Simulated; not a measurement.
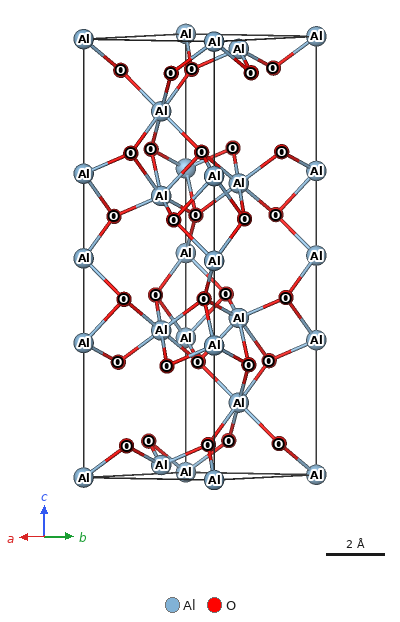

*The input geometry (ball-and-stick view of the cell 3 times as large as that of the calculation, set on its symmetry axes, seen at an oblique angle). An atom can appear more than once, as a periodic image.*

Near neighbours in the periodic cell (some may lie outside the picture): Al has 6 O at 1.85 to 2.12 Å; O has 4 Al at 1.85 to 2.12 Å.

## Single-point calculation of Al$_{2}$O$_{3}$

- system: Al$_{2}$O$_{3}$ (R-3, 10 atoms in the cell)
- method: DFT PBE, scalar-relativistic, plane waves, PAW, PAW set soft_1, no spin polarisation

The structure derives from a Materials Project entry. Figures and captions count atoms from 1; the log counts them from 0 in places.

### Log
```
Engine: dft, aarch64-unknown-linux-gnu
Pseudopotentials: kind: paw
Pseudopotential: Al, paw, valence charge 3, recommended cutoff 420 eV (normal), [file]
Pseudopotential: O, paw, valence charge 6, recommended cutoff 420 eV (normal), [file]
Functional definition: PBE
  parameter kappa = 0.804
  parameter beta = 0.06672455060314922
  exchange = pbe_x(kappa = kappa, mu = beta*pi^2/3)
  correlation = pbe_c(beta = beta)
Crystal: 10 atoms, lattice volume = 99.070 Å³
Basis set: ecut = 520 eV, 2677 PW (Γ), exchange–correlation on 90×90×90 points (8 copies of the dense FFT grid, shifted against one another)
Bands: 34, of which v1, the nominal top of the filled ones, is band 24 counted from 1 (23 counted from 0)
Symmetry: 6 space group operations
Space group: R-3 (ITA 148), of the structure as read, at distance tolerance 4.6e-5 Å
k-points: 40 of 216
Non-local potential: Al, projectors of the file, l = 0: 2, l = 1: 2, l = 2: 1
Non-local potential: O, projectors of the file, l = 0: 2, l = 1: 2, l = 2: 1
PAW form: soft (Blöchl's): semilocal exchange-correlation on the pseudo side does not see the compensation charge
PAW one-centre angular grid: Al, 110 points (default); XC on 64 Gauss nodes
PAW one-centre angular grid: O, 110 points (default); XC on 64 Gauss nodes
Initial density: superposition of atomic densities (chi_scale 0.1, normalization cell, long waves kept (reshape's long-wave potential 0.04 eV rms))
Initial wavefunctions: pseudopotential atomic-orbital guess
Functional: x = pbe(κ = 0.804, μ = 0.2195149727645171), c = pbe(β = 0.06672455060314922)
SCF iter   1: F=—  HF=-5571.086199 eV  |F-HF|=—  |Δ(HF+E_count)|=         —  Δρ=1.13e-1  dr2=1.31e1  ethr=3.10e-3  ⟨swp⟩=7.1  Hψ=6768  notcnv=0  defer=13
preconditioner: auto → Resta (q_TF=auto, 2.418 Å⁻¹)  ε∞=3.4  [insulator: Δε(μ)=5.465 eV  Ē_g=16.847 eV  σ=0.050 eV  W_gap=1.00  n_scr=20 (ndim 8)  ℏωp=25.8 eV  f_vac=0.000  D(μ)=0.00/eV (n_scr^D=0)  ε∞_Penn≈3.4]
SCF iter   2: F=—  HF=-5567.782858 eV  |F-HF|=—  |Δ(HF+E_count)|=    3.30e0  Δρ=4.18e-2  dr2=1.08e0  ethr=3.10e-3  ⟨swp⟩=3.1  Hψ=3190  notcnv=0  defer=125
SCF iter   3: F=—  HF=-5567.606590 eV  |F-HF|=—  |Δ(HF+E_count)|=   1.76e-1  Δρ=2.04e-2  dr2=3.10e-1  ethr=2.25e-3  ⟨swp⟩=2.0  Hψ=1546  notcnv=0  defer=125
SCF iter   4: F=—  HF=-5567.582425 eV  |F-HF|=—  |Δ(HF+E_count)|=   2.42e-2  Δρ=1.98e-3  dr2=3.47e-3  ethr=6.46e-4  ⟨swp⟩=3.2  Hψ=2264  notcnv=0  defer=125
SCF iter   5: F=—  HF=-5567.586049 eV  |F-HF|=—  |Δ(HF+E_count)|=   3.62e-3  Δρ=4.83e-4  dr2=2.61e-4  ethr=7.23e-6  ⟨swp⟩=2.0  Hψ=2204  notcnv=0  defer=125
SCF iter   6: F=—  HF=-5567.586364 eV  |F-HF|=—  |Δ(HF+E_count)|=   3.14e-4  Δρ=1.24e-4  dr2=1.70e-5  ethr=5.44e-7  ⟨swp⟩=2.0  Hψ=1959  notcnv=0  defer=125
SCF iter   7: F=—  HF=-5567.586313 eV  |F-HF|=—  |Δ(HF+E_count)|=   5.10e-5  Δρ=2.97e-5  dr2=7.01e-7  ethr=3.53e-8  ⟨swp⟩=2.0  Hψ=2200  notcnv=0  defer=125
SCF iter   8: F=-5567.586313 eV  HF=-5567.586313 eV  |F-HF|=7.97e-9  |Δ(HF+E_count)|=   2.70e-7  Δρ=3.03e-6  dr2=7.59e-9  ethr=2.08e-10  ⟨swp⟩=18.1  Hψ=11565  notcnv=0
SCF 1 converged in 8 iterations: F = -5567.586313 eV  dr2 = 7.59e-9
  greatest PAW one-centre occupation: 0.858 electrons in one spin orbital (limit 2), on the O atom at site 8 (counted from 0), in its partial waves of l = 0
```

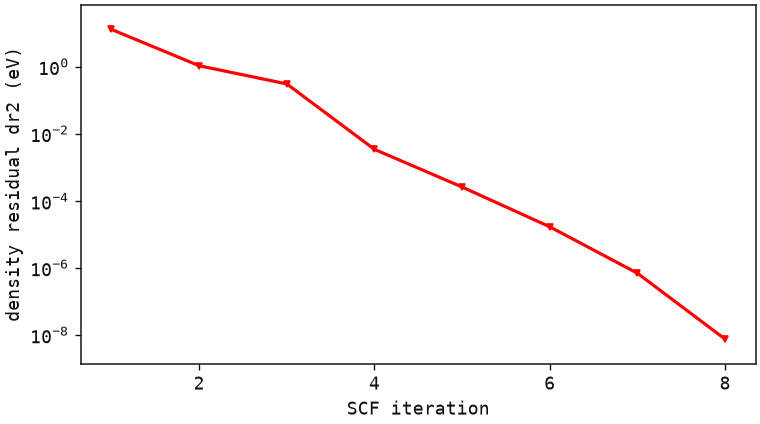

*Convergence of the self-consistent field: density residual dr2 against the SCF iteration.*

The residual falls at every step.

```
SCF converged after 8 iterations
Free energy (F): -5567.586313 eV
Harris-Foulkes:  -5567.586313 eV  (|F-HF|=7.97e-9)
Internal energy: -5567.586313 eV  (E = F + TS)
E sigma→0 (E₀):  -5567.586313 eV
Fermi energy:    8.191251 eV
--- Per-component energies (eV) ---
  E_band       = -14.784802
  E_kinetic    = 1122.810971
  E_local      = -2269.232051  (includes V_loc(G=0)·N_el)
  E_nonlocal   = 348.307814
  E_hartree    = 866.145738
  E_xc         = -587.291968
  E_vxc        = -674.492798  (∫ρ·V_xc dr)
  E_paw        = -2854.152205  (= ΣΔE_a)
  E_vpaw       = -274.473648  (= ΣTr[D̂ρ^β])
  E_aug_tail   = 0.001273  (compensation charges beyond the density's cutoff)
  E_ewald      = -2194.175885
  E_smearing   = -0.000000  (= −TS)
  E_closure    = 0.000000  (closes the sum)
  Σ components = -5567.586313   (vs F -5567.586313, Δ=0.00e0)
--- Forces (eV/Å), atoms counted from 1 ---
  atom   1  Al     0.00000000    -0.00000000    -0.00000000
  atom   2  Al    -0.00000000     0.00000000    -0.00000000
  atom   3  Al    -0.00000000    -0.00000000    -0.48153116
  atom   4  Al     0.00000000     0.00000000     0.48153116
  atom   5  O      0.23499033    -0.23961165    -1.03454792
  atom   6  O      0.32500494     0.08370177     1.03454792
  atom   7  O     -0.09001461    -0.32331342     1.03454792
  atom   8  O      0.09001461     0.32331342    -1.03454792
  atom   9  O     -0.32500494    -0.08370177    -1.03454792
  atom  10  O     -0.23499033     0.23961165     1.03454792
  max |Σ_I F_I| component: 2.78e-17 eV/Å
--- Stress (GPa, compression-positive) ---
        4.744000      -0.000003       0.000000
        0.000003       4.744000      -0.000000
        0.000000      -0.000000     -39.424322
  P = ⅓ Tr σ = -9.9788 GPa (-99.788 kbar)
--- Band table (eV; the first three rows and the last of 40) ---
  k-point 0: bands = ["-12.8140", "-11.2136", "-10.3835", "-10.3835", "-10.3809", "-10.3809", "-0.7980", "0.8544", "1.2146", "1.2146", "1.5094", "1.7797", "1.7797", "2.7630", "3.1049", "4.1643", "4.1643", "4.4507", "4.4507", "4.9069", "5.5332", "5.5332", "6.0902", "6.0902", "10.2918", "14.8267", "15.2622", "15.2622", "15.3808", "16.3318", "16.6327", "16.6327", "17.0570", "18.1382"]
  k-point 1: bands = ["-12.6847", "-11.1639", "-10.6162", "-10.5232", "-10.3468", "-10.3164", "-0.6671", "0.6218", "0.9203", "1.0572", "1.5834", "2.1830", "2.2458", "3.1514", "3.5210", "3.8504", "4.1194", "4.4372", "4.5362", "4.8027", "5.2144", "5.3673", "5.6696", "6.0154", "10.8835", "14.4963", "14.9212", "15.2167", "15.7404", "16.3076", "16.4639", "17.1348", "17.3768", "18.0651"]
  k-point 2: bands = ["-12.3224", "-11.2205", "-10.8623", "-10.6541", "-10.4298", "-10.3538", "-0.3377", "0.2322", "0.9618", "1.1156", "1.6290", "2.4289", "3.1164", "3.3283", "3.6456", "3.8175", "4.0529", "4.2426", "4.6021", "4.6870", "4.9002", "5.0631", "5.3921", "5.7687", "12.0262", "13.9866", "14.3051", "15.0871", "15.7898", "16.3147", "16.7201", "17.1435", "17.7314", "18.0819"]
  k-point 39: bands = ["-12.5942", "-11.5440", "-10.4251", "-10.4251", "-10.3437", "-10.3437", "0.4027", "0.5417", "1.5958", "1.5958", "1.7576", "1.7576", "1.8257", "2.4968", "2.7786", "3.6070", "3.7455", "3.7455", "4.2671", "4.2671", "5.5668", "5.5668", "6.0568", "6.0568", "12.9028", "13.3714", "14.8323", "16.3294", "16.3294", "16.4592", "16.5206", "16.7177", "16.7177", "17.7456"]
```

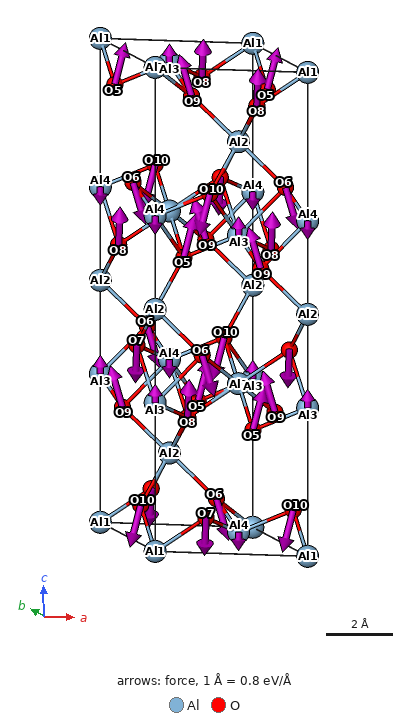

*Forces on the atoms as pink arrows (ball-and-stick view of the cell 3 times as large as that of the calculation, set on its symmetry axes, seen slightly off an axis; atoms are numbered from 1 in the order of the input).*

The largest act on all 6 O atoms (1.09 eV/Å); Al3, Al4 (0.48 eV/Å). The geometry is not a stationary point of this energy.

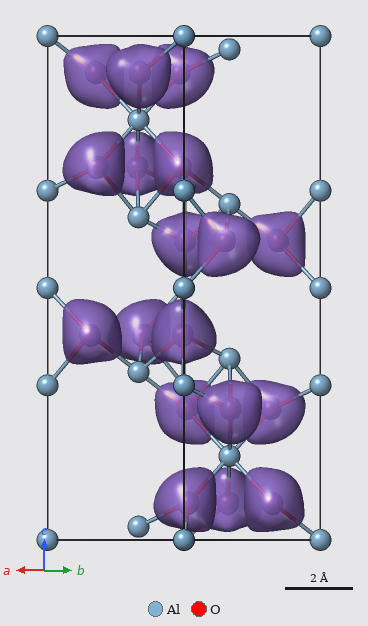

*Isosurface of the electron localisation function at 0.65 (purple), seen along [110]. Only the valence region is drawn (cores and ρ < 0.01 e/Å³ removed). Sticks mark near contacts. The outline is the cell set on symmetry axes.*

Along the contacts the grid gives the following. Al–O (1.85 Å): the ELF is about 0.80 at the midpoint. Al–O (1.97 Å): the ELF is about 0.75 at the midpoint. The fields are those of the smooth PAW valence density.

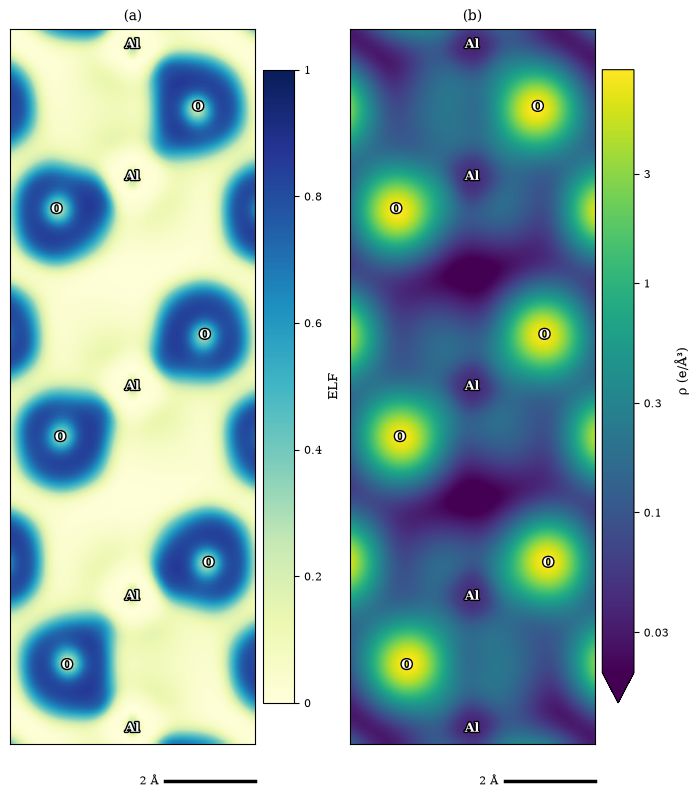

*(a) ELF; (b) valence charge density (pseudo) on the (100) plane of the conventional cell.*

Atoms in the plane: Al and O. Al–O (1.85 Å): the density is about 0.68 e/Å³ at the midpoint; the ELF is about 0.80 at the midpoint. Al–O (1.97 Å): ρ at the midpoint is about 0.52 e/Å³; the ELF is about 0.75 at the midpoint. Al–O (2.02 Å): ρ at the midpoint is about 0.46 e/Å³; the ELF is about 0.80 at the midpoint. Al–O (2.12 Å): the density is about 0.4 e/Å³ at the midpoint; the ELF is about 0.70 at the midpoint. Away from the nuclei the density in this plane falls to 0.01 e/Å³ at its lowest.

The run was set up as follows.

### Input
```yaml
crystal:
  lattice:
    - [2.3759, 1.3717265046, 5.0663333333]
    - [-2.3759, 1.3717265046, 5.0663333333]
    - [0.0, -2.7434530091, 5.0663333333]
  atoms:
    - { symbol: Al, position: [0.0, 0.0, 0.0] }
    - { symbol: Al, position: [0.5, 0.5, 0.5] }
    - { symbol: Al, position: [0.6930720587, 0.6930720587, 0.6930720587] }
    - { symbol: Al, position: [0.3069279413, 0.3069279413, 0.3069279413] }
    - { symbol: O, position: [0.3962553302, 0.1076563051, 0.7204101165] }
    - { symbol: O, position: [0.8923436949, 0.2795898835, 0.6037446698] }
    - { symbol: O, position: [0.2795898835, 0.6037446698, 0.8923436949] }
    - { symbol: O, position: [0.7204101165, 0.3962553302, 0.1076563051] }
    - { symbol: O, position: [0.1076563051, 0.7204101165, 0.3962553302] }
    - { symbol: O, position: [0.6037446698, 0.8923436949, 0.2795898835] }
basis:
  ecutwfc: 520.0
kpoints:
  mp_grid: { grid: [6, 6, 6] }
hamiltonian:
  xc: pbe
  pseudopotentials: { kind: paw, paw: { folder: soft_1 } }
scf:
  occupations: { method: gaussian, width: 0.05 }
output:
  forces: true
  stress: true
  eigenvalues: true
  write_density: true
  write_potential: true
  elf: true
  volumetric_format: npy
```

Run as:
```bash
dft run input.yaml --threads 2 --pin off --max-ram 4096MiB --backend cpu --events-out ev --progress --plain --runs-dir out
```

### Key numbers

- outcome: converged
- space group (tolerance 0.01 Å): R-3 (148)
- electrons treated: 48
- free energy: −5567.5863 eV
- Fermi energy: 8.191 eV
- gap on the k-point mesh: 4.20 eV
- pressure: −9.98 GPa
- largest force (length of the vector): 1.088 eV/Å
- hardware: 2 threads of Arm Neoverse N1, 98 GiB of memory available, shared host
- wall time: 14 s (CPU time 27 s)
- peak memory: 0.47 GiB
